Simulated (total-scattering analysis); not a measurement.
# Heating wurtzite ZnS: what happens to the pair distribution function

432 atoms of wurtzite ZnS were heated step by step at zero pressure. The method: classical molecular dynamics, Stillinger-Weber II-VI potential (Zhou et al., Phys. Rev. B 88, 085309 (2013)). On the left stands the X-ray G(r) at three temperatures, each an average over 5.2 ps, on the right the mean square displacement along one direction.

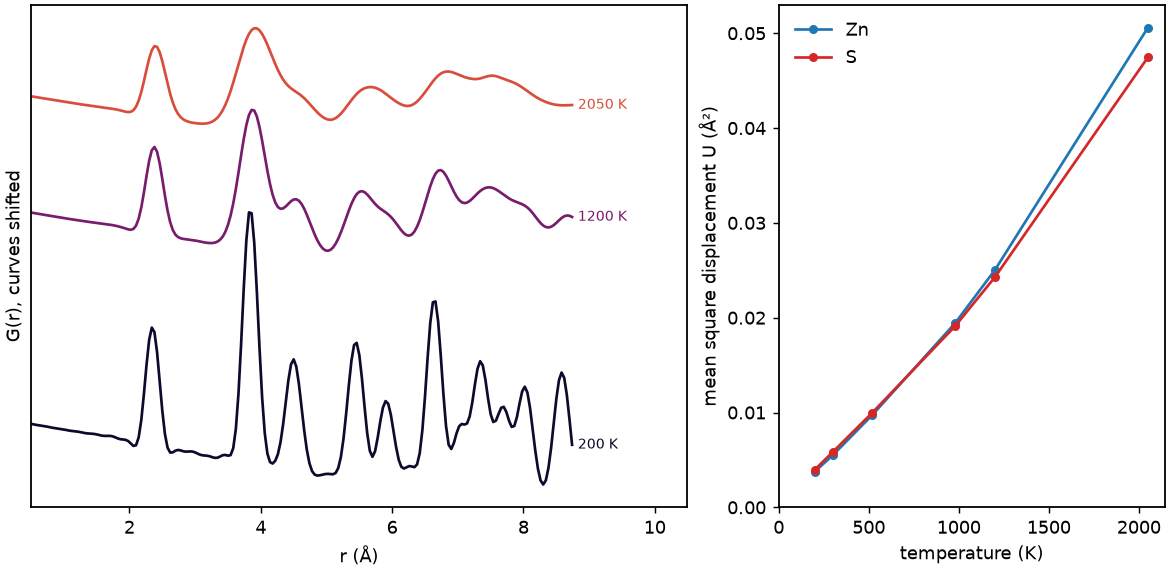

The peaks of G(r) are the distances between atoms; small ripples between them can come from the limited range of Q. Heating makes them wider and lower, since every atom swings further: U of Zn grows from 0.0038 Å² at 200 K to 0.051 Å² at 2050 K. Over that range T rises 10.2-fold and U between 12.0-fold (S) and 13.5-fold (Zn), more than in proportion, since the vibrations aren't quite harmonic. The motion is classical, so U goes to zero with the temperature; real atoms keep their zero-point motion. None of the runs shown melted in its few picoseconds. A small perfect crystal without a surface can be heated well beyond its melting point before it melts.

Unless a measurement is named, the values are calculated.

Run time: 33 s on 1 thread of Arm Neoverse V2, shared host (LAMMPS, dynamics of 29075 steps in all, ZnS, 432 atoms).
